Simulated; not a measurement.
# Cr2N: properties at the relaxed cell

The task, for Cr2N: see how the gap depends on the functional.

Method: DFT PBE, scalar-relativistic, plane waves, PAW.

2 further runs of the same task are left out: 1 that didn't finish, 1 set aside as unsound or not needed.

**1. Starting point**

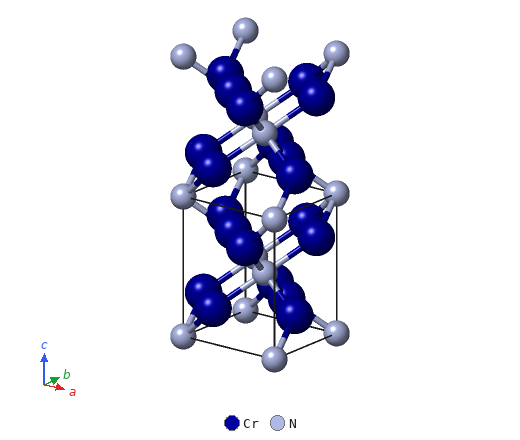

The starting structure, seen slightly off an axis (chromium blue, nitrogen light blue). 1×1×2 cells are drawn. Atoms on the faces are drawn again on the opposite ones.

Structure file:

```
Cr N
1.0
     4.77196    0.00000    0.00000
    -2.38598    4.13264    0.00000
     0.00000    0.00000    4.40335
Cr N
6 3
Direct
  0.32581 0.00000 0.25370
  0.00000 0.32581 0.25370
  0.67419 0.67419 0.25370
  0.00000 0.67419 0.74630
  0.67419 0.00000 0.74630
  0.32581 0.32581 0.74630
  0.33333 0.66667 0.50000
  0.66667 0.33333 0.50000
  0.00000 0.00000 0.00000
```

It is the result of an earlier relaxation at this level (volume 9.65 Å³/atom; gap on the mesh: none (metal)).

**2. Level of theory: r2SCAN**

File input.yaml:

```yaml
crystal:
  lattice:
    - [4.7719570551, 0.0, 0.0]
    - [-2.3859785275, 4.1326360355, 0.0]
    - [0.0, 0.0, 4.4033509034]
  atoms:
    - { symbol: Cr, position: [0.3258109447, 0.0, 0.2536972406], spin: 3.0 }
    - { symbol: Cr, position: [0.0, 0.3258109447, 0.2536972406], spin: 3.0 }
    - { symbol: Cr, position: [0.6741890553, 0.6741890553, 0.2536972406], spin: 3.0 }
    - { symbol: Cr, position: [0.0, 0.6741890553, 0.7463027594], spin: 3.0 }
    - { symbol: Cr, position: [0.6741890553, 0.0, 0.7463027594], spin: 3.0 }
    - { symbol: Cr, position: [0.3258109447, 0.3258109447, 0.7463027594], spin: 3.0 }
    - { symbol: "N", position: [0.3333333333, 0.6666666667, 0.5] }
    - { symbol: "N", position: [0.6666666667, 0.3333333333, 0.5] }
    - { symbol: "N", position: [0.0, 0.0, 0.0] }
basis:
  ecutwfc: 500
kpoints:
  mp_grid: { grid: [12, 12, 8] }
  band_path:
    path:
      - [[0.0, 0.0, 0.0], [0.5, 0.0, 0.0], [0.33333333, 0.33333333, 0.0], [0.0, 0.0, 0.0], [0.0, 0.0, 0.5], [0.5, 0.0, 0.5], [0.33333333, 0.33333333, 0.5], [0.0, 0.0, 0.5]]
      - [[0.5, 0.0, 0.5], [0.5, 0.0, 0.0]]
      - [[0.33333333, 0.33333333, 0.5], [0.33333333, 0.33333333, 0.0], [0.33333333, 0.33333333, -0.5]]
    npoints: 14
hamiltonian:
  xc: r2scan
scf:
  occupations: { method: gaussian, width: 0.1 }
  n_extra_bands: 22
output:
  forces: true
  stress: true
  eigenvalues: true
  populations: true
  dos: { projected: true, de: 0.02, nscf_kmesh: { grid: [18, 18, 12] } }
  bader: true
  write_density: true
  write_potential: true
  elf: true
  volumetric_format: npy
magnetization:
  spin_polarized: true
```

On the command line:

```console
$ dft run input.yaml --threads 2 --pin off --max-ram 5120MiB --backend cpu --events-out ev --progress --plain --runs-dir out
```

Standard output:

```text
Warning: RAYON_NUM_THREADS=2 ignored (pool sized by the plan → 2); use --threads N
scf.n_extra_bands = 22 over 50 filled bands (N_el = 99.0): the run solves 72 bands
Engine: dft, aarch64-unknown-linux-gnu
Pseudopotentials: kind: paw
Pseudopotential: Cr, paw, valence charge 14, recommended cutoff 500 eV (meta_gga), Cr.paw
Pseudopotential: N, paw, valence charge 5, recommended cutoff 500 eV (meta_gga), N.paw
Functional definition: r2SCAN
  parameter k0 = 0.174
  parameter k1 = 0.065
  parameter a1 = 4.9479
  exchange = r2scan_x(k0 = k0, k1 = k1, a1 = a1)
  correlation = r2scan_c
Crystal: 9 atoms, lattice volume = 86.837 Å³
Basis set: ecut = 500 eV, 2171 PW (Γ), exchange–correlation on 144×144×144 points (64 copies of the dense FFT grid, shifted against one another)
Bands: 72, of which v1, the nominal top of the filled ones, is band 50 counted from 1 (49 counted from 0)
Symmetry: 12 space group operations
Space group: P-31m (ITA 162), of the structure as read, at distance tolerance 4.4e-5 Å
Magnetic group: BNS 162.73 (UNI 1303), of the structure as read, at distance tolerance 4.4e-5 Å
k-points: 131 of 1152
Non-local potential: Cr, projectors of the file, l = 0: 3, l = 1: 2, l = 2: 3, l = 3: 1
Non-local potential: N, projectors of the file, l = 0: 2, l = 1: 2, l = 2: 1
PAW form: soft (Blöchl's): semilocal exchange-correlation on the pseudo side does not see the compensation charge
PAW frozen core: Cr, regenerated for the run's functional (the file was generated under x = pbe(κ = 0.804, μ = 0.2195149727645171), c = pbe(β = 0.06672455060314922))
PAW frozen core: N, regenerated for the run's functional (the file was generated under x = pbe(κ = 0.804, μ = 0.2195149727645171), c = pbe(β = 0.06672455060314922))
PAW one-centre angular grid: Cr, 590 points (default); XC on 160 Gauss nodes
PAW one-centre angular grid: N, 302 points (default); XC on 160 Gauss nodes
Initial density: superposition of atomic densities (chi_scale 0.1, normalization cell, long waves kept (reshape's long-wave potential 0.02 eV rms))
Starting moments: Σ|m| = 18 μB on 6 of 9 sites
Initial wavefunctions: pseudopotential atomic-orbital guess
Functional: x = r2scan, c = r2scan; τ floored in thin density (d = 2e-4 eV/Å³)
SCF iter   1: F=—  HF=-21457.046008 eV  |F-HF|=—  |Δ(HF+E_count)|=         —  Δρ=1.17e-1 (↑1.17e-1 ↓6.30e-2)  dr2=2.04e1  dr2_τ=4.55e-1  dr2_m=2.23e0  M=11.976 μB ∫|m|=12.764 μB  β_m=0.90  ethr=3.10e-3  ⟨swp⟩=5.4  Hψ=59100  notcnv=0  defer=71
Mixer restart at iter 1: flushing history
preconditioner: auto → Kerker (q_TF=auto, 2.789 Å⁻¹)  [metal: Δε(μ)=0.002 eV  Ē_g=10.374 eV  σ=0.100 eV  W_gap=0.01  n_scr=26 (ndim 8)  ℏωp=28.5 eV  f_vac=0.000  D(μ)=8.05/eV (n_scr^D=94)]
spin=Collinear: Kerker preconditioning applied to the charge; magnetization (m = ρ↑ − ρ↓) channel mixes plain (no charge-response kernel on spin).
SCF iter   2: F=—  HF=-21452.795570 eV  |F-HF|=—  |Δ(HF+E_count)|=    4.25e0  Δρ=4.26e-2 (↑4.26e-2 ↓4.17e-2)  dr2=6.05e0  dr2_τ=3.73e-2  dr2_m=5.75e-2  M=11.273 μB ∫|m|=12.313 μB  β_m=1.00  ethr=3.10e-3  ⟨swp⟩=3.0  Hψ=38117  notcnv=0  defer=2210  κ⁻¹=1.0e0(r=1)
SCF iter   3: F=—  HF=-21451.815348 eV  |F-HF|=—  |Δ(HF+E_count)|=   9.80e-1  Δρ=1.84e-2 (↑1.84e-2 ↓1.69e-2)  dr2=7.50e-1  dr2_τ=1.22e-2  dr2_m=1.24e-2  M=10.513 μB ∫|m|=11.801 μB  β_m=1.00  ethr=3.10e-3  ⟨swp⟩=2.6  Hψ=32941  notcnv=0  defer=2226  κ⁻¹=9.6e-2(r=2)
SCF iter   4: F=—  HF=-21452.061256 eV  |F-HF|=—  |Δ(HF+E_count)|=   2.46e-1  Δρ=1.38e-2 (↑1.38e-2 ↓1.36e-2)  dr2=3.61e-1  dr2_τ=7.94e-3  dr2_m=2.39e-2  M=10.055 μB ∫|m|=11.339 μB  β_m=1.00  ethr=7.57e-4  ⟨swp⟩=2.0  Hψ=25016  notcnv=0  defer=2283  κ⁻¹=3.1e-3(r=3)
SCF iter   5: F=—  HF=-21452.661685 eV  |F-HF|=—  |Δ(HF+E_count)|=   6.00e-1  Δρ=4.42e-3 (↑4.11e-3 ↓4.42e-3)  dr2=2.46e-2  dr2_τ=4.92e-4  dr2_m=1.02e-2  M=8.758 μB ∫|m|=9.885 μB  β_m=1.00  ethr=3.64e-4  ⟨swp⟩=2.0  Hψ=32195  notcnv=0  defer=2283  κ⁻¹=1.3e-4(r=4)
SCF iter   6: F=—  HF=-21453.556655 eV  |F-HF|=—  |Δ(HF+E_count)|=         —  Δρ=3.90e-2 (↑3.90e-2 ↓3.35e-2)  dr2=4.03e-2  dr2_τ=3.29e-2  dr2_m=1.04e0  M=6.232 μB ∫|m|=7.075 μB  β_m=1.00  ethr=2.48e-5  ⟨swp⟩=2.9  Hψ=33839  notcnv=0  defer=2283
Mixer restart at iter 6: flushing history
SCF iter   7: F=—  HF=-21453.028896 eV  |F-HF|=—  |Δ(HF+E_count)|=   5.28e-1  Δρ=3.68e-3 (↑2.69e-3 ↓3.68e-3)  dr2=2.12e-2  dr2_τ=4.99e-4  dr2_m=1.25e-3  M=6.359 μB ∫|m|=7.045 μB  β_m=1.00  ethr=5.05e-5  ⟨swp⟩=2.3  Hψ=35517  notcnv=0  defer=2357
SCF iter   8: F=—  HF=-21453.023036 eV  |F-HF|=—  |Δ(HF+E_count)|=   5.86e-3  Δρ=2.34e-3 (↑1.09e-3 ↓2.34e-3)  dr2=5.84e-3  dr2_τ=1.59e-4  dr2_m=1.23e-3  M=6.319 μB ∫|m|=6.964 μB  β_m=1.00  ethr=2.14e-5  ⟨swp⟩=2.5  Hψ=31045  notcnv=0  defer=2362  κ⁻¹=1.0e0(r=1)
[... 8 lines left out ...]
SCF iter  17: F=—  HF=-21453.023162 eV  |F-HF|=—  |Δ(HF+E_count)|=   3.84e-6  Δρ=1.19e-5 (↑1.19e-5 ↓7.88e-6)  dr2=6.36e-8  dr2_τ=3.34e-9  dr2_m=4.23e-8  M=6.060 μB ∫|m|=6.653 μB  β_m=1.00  ethr=2.70e-10  ⟨swp⟩=2.1  Hψ=32232  notcnv=0  defer=2360  κ⁻¹=1.6e-5(r=8)
SCF iter  18: F=—  HF=-21453.023162 eV  |F-HF|=—  |Δ(HF+E_count)|=   8.05e-8  Δρ=7.01e-6 (↑7.01e-6 ↓6.64e-6)  dr2=1.59e-8  dr2_τ=1.85e-9  dr2_m=2.69e-8  M=6.060 μB ∫|m|=6.653 μB  β_m=1.00  ethr=6.42e-11  ⟨swp⟩=2.0  Hψ=32046  notcnv=0  defer=2360  κ⁻¹=7.8e-6(r=8)
SCF iter  19: F=—  HF=-21453.023163 eV  |F-HF|=—  |Δ(HF+E_count)|=   2.31e-7  Δρ=2.14e-6 (↑2.07e-6 ↓2.14e-6)  dr2=4.58e-9  dr2_τ=1.86e-10  dr2_m=7.50e-10  M=6.058 μB ∫|m|=6.651 μB  β_m=1.00  ethr=1.60e-11  ⟨swp⟩=2.0  Hψ=32196  notcnv=0  defer=2360  κ⁻¹=2.1e-6(r=8)
SCF iter  20: F=-21453.023163 eV  HF=-21453.023163 eV  |F-HF|=3.10e-9  |Δ(HF+E_count)|=   2.40e-8  Δρ=1.23e-6 (↑1.23e-6 ↓1.10e-6)  dr2=1.99e-9  dr2_τ=5.66e-11  dr2_m=9.58e-11  M=6.057 μB ∫|m|=6.650 μB  ethr=4.63e-12  ⟨swp⟩=10.6  Hψ=108333  notcnv=0
SCF 1 converged in 20 iterations: F = -21453.023163 eV  dr2 = 1.99e-9
Symmetry: 2 space group operations
k-points: 320 of 1152 (time reversal used)
Initial density: read from a saved state, or passed on in memory by an earlier SCF of this step, an earlier step, the calling program or the single point that the run made first
Starting moments: Σ|m| = 18 μB on 6 of 9 sites; this step starts from the density that it was given
Initial wavefunctions: those read from a saved state, or passed on in memory by an earlier step or the calling program
iter 1 solved again at ethr=2.01e-12 eV; its pass at ethr=1.01e-6 eV (dr2=1.99e-9 eV) is discarded
SCF iter   1: F=—  HF=-21453.023163 eV  |F-HF|=—  |Δ(HF+E_count)|=         —  Δρ=1.23e-6 (↑1.23e-6 ↓1.10e-6)  dr2=1.99e-9  dr2_τ=5.66e-11  dr2_m=9.59e-11  M=6.057 μB ∫|m|=6.650 μB  ethr=2.01e-12  ⟨swp⟩=1.0  Hψ=184174  notcnv=0
preconditioner: auto → Kerker (q_TF=auto, 2.789 Å⁻¹)  [metal: Δε(μ)=0.000 eV  Ē_g=8.861 eV  σ=0.100 eV  W_gap=0.00  n_scr=26 (ndim 8)  ℏωp=28.5 eV  f_vac=0.000  D(μ)=8.68/eV (n_scr^D=106)]
spin=Collinear: Kerker preconditioning applied to the charge; magnetization (m = ρ↑ − ρ↓) channel mixes plain (no charge-response kernel on spin).
SCF iter   2: F=-21453.023163 eV  HF=-21453.023163 eV  |F-HF|=3.54e-9  |Δ(HF+E_count)|=   5.22e-9  Δρ=1.10e-6 (↑1.08e-6 ↓1.10e-6)  dr2=4.38e-9  dr2_τ=7.84e-11  dr2_m=1.05e-10  M=6.057 μB ∫|m|=6.650 μB  ethr=2.01e-12  ⟨swp⟩=1.0  Hψ=142717  notcnv=0
SCF 2 converged in 2 iterations: F = -21453.023163 eV  dr2 = 4.38e-9
Symmetry: 4 space group operations
k-points: 320 of 1152
iter 1 solved again at ethr=5.89e-12 eV; its pass at ethr=1.01e-6 eV (dr2=5.84e-9 eV) is discarded
SCF iter   1: F=—  HF=-21453.023163 eV  |F-HF|=—  |Δ(HF+E_count)|=         —  Δρ=1.23e-6 (↑1.23e-6 ↓1.10e-6)  dr2=1.99e-9  dr2_τ=5.66e-11  dr2_m=9.60e-11  M=6.057 μB ∫|m|=6.650 μB  ethr=5.89e-12  ⟨swp⟩=1.0  Hψ=411977  notcnv=0
spin=Collinear: Kerker preconditioning applied to the charge; magnetization (m = ρ↑ − ρ↓) channel mixes plain (no charge-response kernel on spin).
SCF iter   2: F=-21453.023163 eV  HF=-21453.023163 eV  |F-HF|=3.53e-9  |Δ(HF+E_count)|=   5.22e-9  Δρ=1.09e-6 (↑1.08e-6 ↓1.09e-6)  dr2=4.36e-9  dr2_τ=7.81e-11  dr2_m=1.06e-10  M=6.057 μB ∫|m|=6.650 μB  ethr=2.01e-12  ⟨swp⟩=1.0  Hψ=142522  notcnv=0
SCF 3 converged in 2 iterations: F = -21453.023163 eV  dr2 = 4.36e-9
WARN: an SCF from ferrimagnetic starting moments (3.00, -3.00, 3.00, -3.00, 3.00, 3.00, 0.00, 0.00, 0.00 Bohr magnetons, atom by atom) was not made, by what the run has read of turns of its moments that order reads lower: the deck asks for what bars it, or types moments that do (magnetization.spin_polarized, in the input reference, names some of the keys), or the run goes by scf.lower_state_search: light, the default, which as a rule tries one only behind a close that has lost an order of both signs, or on which an open d or half-filled 4f shell of a PAW file has lost a moment that was set nearer to Hund's than to what is left; or, under a Hubbard U, one that names an f shell that the input leaves bare beside given moments, or a larger moment for a shell of low spin that is given one. standard, with a start from the atoms, tries one behind each close (in a relaxation, ahead of its steps or at their end). To set out from that order, type those moments (crystal.atoms[].spin; where shells were raised to Hund's moment, beside crystal.symmetry.detect: false) under scf.lower_state_search: light. The bands of the close that named these starting moments, or of the one ahead of a search that led to it (under cold or Methfessel-Paxton smearing those of the Gaussian ahead of it) read a cost of -303.68 meV for the turn to them, carried on from a small turn (-303.68 by the pairs of d shells alone)
this state was not tested for a lower state beside it, because the mixer in use, unlike msr1, does not test its closes by its own steps (another_mixer; see scf.mixing.algorithm and scf.lower_state_search)
NSCF: frozen V_eff on 143 k-points
NSCF: frozen V_eff on 394 k-points
SCF converged after 20 iterations
Magnetization: 6.0575 μB (52.5287 up, 46.4713 down)
Absolute magnetization: 6.6505 μB (∫|ρ↑−ρ↓|, with the PAW one-centre terms)
Spin contamination: 0.0943 ħ² per cell (⟨S²⟩ above its minimum at these occupations)
Per-site moments (μB) at R_I (Å): [(0.8935138007616256, 0.7897213416517139), (0.893513800761626, 0.7897213416517139), (0.8935138007616265, 0.7897213416517139), (0.8935138007616261, 0.7897213416517139), (0.8935138007616255, 0.7897213416517139), (0.8935138007616263, 0.7897213416517139), (-0.05721264902548224, 0.8003804652361219), (-0.05721264902548224, 0.8003804652361219), (-0.07345711353392939, 0.7897213416517139)]
Free energy (F): -21453.023163 eV
Harris-Foulkes:  -21453.023163 eV  (|F-HF|=3.10e-9)
Internal energy: -21452.979786 eV  (E = F + TS)
E sigma→0 (E₀):  -21453.001475 eV
Entropy (-TS):   -0.043376 eV (-4.820 meV/atom)
Fermi energy:    18.463460 eV
--- Per-component energies (eV) ---
  E_band       = -974.561118
  E_kinetic    = 2467.632438
  E_local      = -7966.531514  (includes V_loc(G=0)·N_el)
  E_nonlocal   = 613.495873
  E_hartree    = 3411.862010
  E_xc         = -1007.353175
  E_vxc        = -1458.694132  (∫ρ·V_xc dr)
  E_paw        = -7604.355539  (= ΣΔE_a)
  E_vpaw       = -1544.390513  (= ΣTr[D̂ρ^β])
  E_aug_tail   = 0.001488  (compensation charges beyond the density's cutoff)
  E_vtau       = 90.202631  (kinetic-family band-sum trace: ∫τ·v_τ [+ j·A + Jᵃ·Aᵃ] dr)
  E_ewald      = -11366.008709
  E_core_change = -1.722658  (= ΣΔE_core)
  E_smearing   = -0.043376  (= −TS)
  E_closure    = 0.000000  (closes the sum)
  Σ components = -21453.023163   (vs F -21453.023163, Δ=0.00e0)
--- Forces (eV/Å), atoms counted from 1 ---
  atom   1  Cr     0.58999892    -0.00000000    -0.42897211
  atom   2  Cr    -0.29499946     0.51095405    -0.42897211
  atom   3  Cr    -0.29499946    -0.51095405    -0.42897211
  atom   4  Cr     0.29499946    -0.51095405     0.42897211
  atom   5  Cr    -0.58999892     0.00000000     0.42897211
  atom   6  Cr     0.29499946     0.51095405     0.42897211
  atom   7  N     -0.00000000    -0.00000000     0.00000000
  atom   8  N      0.00000000     0.00000000     0.00000000
  atom   9  N      0.00000000     0.00000000     0.00000000
  max |Σ_I F_I| component: 1.12e-16 eV/Å
--- Stress (GPa, compression-positive) ---
       -0.988461       0.000000       0.000000
        0.000000      -0.988461       0.000000
        0.000000       0.000000       3.881618
  P = ⅓ Tr σ = 0.6349 GPa (6.349 kbar)
--- Band table (eV; the first three rows and the last of 262) ---
  k-point 0 ↑: bands = ["-57.1784", "-57.0842", "-57.0757", "-57.0757", "-57.0673", "-57.0673", "-27.7661", "-27.4816", "-27.4425", "-27.4425", "-27.4236", "-27.4236", "-27.3613", "-27.2908", "-27.2775", "-27.2775", "-27.2703", "-27.2589", "-27.2589", "-26.9807", "-26.9807", "-26.9636", "-26.9636", "-26.9297", "-0.4261", "1.2846", "1.3082", "9.9613", "10.7292", "10.7292", "11.1483", "11.1483", "12.0052", "12.0052", "12.0630", "12.1598", "13.2220", "15.0786", "15.4445", "15.4445", "16.0430", "16.0430", "16.2502", "16.7121", "16.9182", "16.9182", "17.0687", "17.0687", "17.4696", "17.4696", "17.5459", "18.6261", "18.6915", "18.6915", "18.7572", "18.7572", "19.2270", "19.2270", "19.8994", "19.9625", "19.9625", "20.5947", "20.7517", "21.3653", "21.8620", "22.2467", "22.2467", "22.7240", "26.7253", "27.0868", "27.0868", "27.9822"]
  k-point 1 ↑: bands = ["-57.1749", "-57.0877", "-57.0754", "-57.0754", "-57.0676", "-57.0676", "-27.7488", "-27.4952", "-27.4952", "-27.4751", "-27.3743", "-27.3722", "-27.3722", "-27.3074", "-27.3074", "-27.2974", "-27.2604", "-27.2322", "-27.2322", "-26.9862", "-26.9862", "-26.9530", "-26.9530", "-26.9454", "-0.3627", "1.2442", "1.2867", "9.9928", "10.4846", "10.4846", "11.4203", "11.4203", "11.8970", "11.9919", "11.9919", "12.0234", "13.5482", "15.1833", "15.5142", "15.5142", "16.0190", "16.0190", "16.2103", "16.6475", "16.7284", "16.7284", "17.2790", "17.2790", "17.5012", "17.5679", "17.5679", "18.4554", "18.5179", "18.5179", "18.8552", "18.8552", "19.1877", "19.1877", "20.0102", "20.0102", "20.0170", "20.2350", "21.0267", "21.4765", "21.7974", "22.1409", "22.1409", "22.9452", "26.5283", "26.5283", "26.9242", "28.2307"]
  k-point 2 ↑: bands = ["-57.1650", "-57.0977", "-57.0745", "-57.0745", "-57.0684", "-57.0684", "-27.7001", "-27.5470", "-27.5470", "-27.4571", "-27.4124", "-27.3518", "-27.3518", "-27.3158", "-27.3121", "-27.3121", "-27.2318", "-27.2065", "-27.2065", "-26.9927", "-26.9927", "-26.9881", "-26.9348", "-26.9348", "-0.1827", "1.0630", "1.2919", "10.0869", "10.1840", "10.1840", "11.4606", "11.7471", "11.7471", "11.9335", "12.0032", "12.0032", "14.1731", "15.4597", "15.6937", "15.6937", "15.9785", "15.9785", "16.1205", "16.5092", "16.5321", "16.5321", "17.2590", "17.4973", "17.4973", "17.8147", "17.8147", "18.0646", "18.3702", "18.3702", "18.8260", "18.8260", "19.0490", "19.0490", "20.0679", "20.1586", "20.1586", "20.2692", "20.9241", "21.6320", "21.9000", "21.9000", "21.9543", "23.3977", "25.6530", "25.6530", "27.4464", "28.3399"]
  k-point 130 ↓: bands = ["-55.6703", "-55.6568", "-55.6568", "-55.6114", "-55.6064", "-55.6064", "-26.3283", "-26.1491", "-26.1491", "-26.0390", "-26.0077", "-26.0077", "-25.9325", "-25.9325", "-25.7692", "-25.7692", "-25.7587", "-25.7014", "-25.6303", "-25.6008", "-25.6008", "-25.5013", "-25.4117", "-25.4117", "0.5355", "0.7583", "0.7583", "10.2199", "10.2199", "10.2356", "11.5563", "11.7397", "11.7397", "12.7146", "12.7351", "12.7351", "15.2783", "15.3916", "15.3916", "15.7298", "15.9862", "15.9862", "17.0578", "17.2919", "17.2919", "19.0755", "19.1877", "19.1877", "19.5156", "19.5205", "19.5205", "19.6470", "19.6470", "20.1342", "20.1958", "20.1958", "20.2700", "20.5208", "20.8553", "20.8553", "21.7698", "21.7698", "22.1746", "22.2471", "22.2519", "22.2519", "23.8361", "23.8361", "24.4007", "26.5560", "28.1349", "28.1349"]
--- Löwdin populations: 9 sites ---
  site symbol       q [e]    m [muB]
     0     Cr     13.5837     1.0682
     1     Cr     13.5837     1.0682
     2     Cr     13.5837     1.0682
     3     Cr     13.5837     1.0682
     4     Cr     13.5837     1.0682
     5     Cr     13.5837     1.0682
     6      N      5.6541    -0.0863
     7      N      5.6541    -0.0863
     8      N      5.6217    -0.1084
  spilling = 0.005737 (of n_electrons = 99.000000)
--- Bader charges: 9 sites ---
  site symbol  charge [e]  shift [e]    m [muB]
     0     Cr      0.8086     0.0016     1.0274
     1     Cr      0.8086     0.0016     1.0274
     2     Cr      0.8086     0.0016     1.0274
     3     Cr      0.8086     0.0016     1.0274
     4     Cr      0.8086     0.0016     1.0274
     5     Cr      0.8086     0.0016     1.0274
     6      N     -1.5849     0.0030    -0.0345
     7      N     -1.5849     0.0030    -0.0345
     8      N     -1.6817     0.0038    -0.0382
  estimated error of the sums over rays = 4.7e-4 e
```

Run time: 18 min. Hardware: 2 threads of Arm Neoverse V1, shared host.

The SCF converged, but the job hit its time limit in the analysis after it, so its record is incomplete and it isn't used below.

(Part 1 of 3 ends here.)
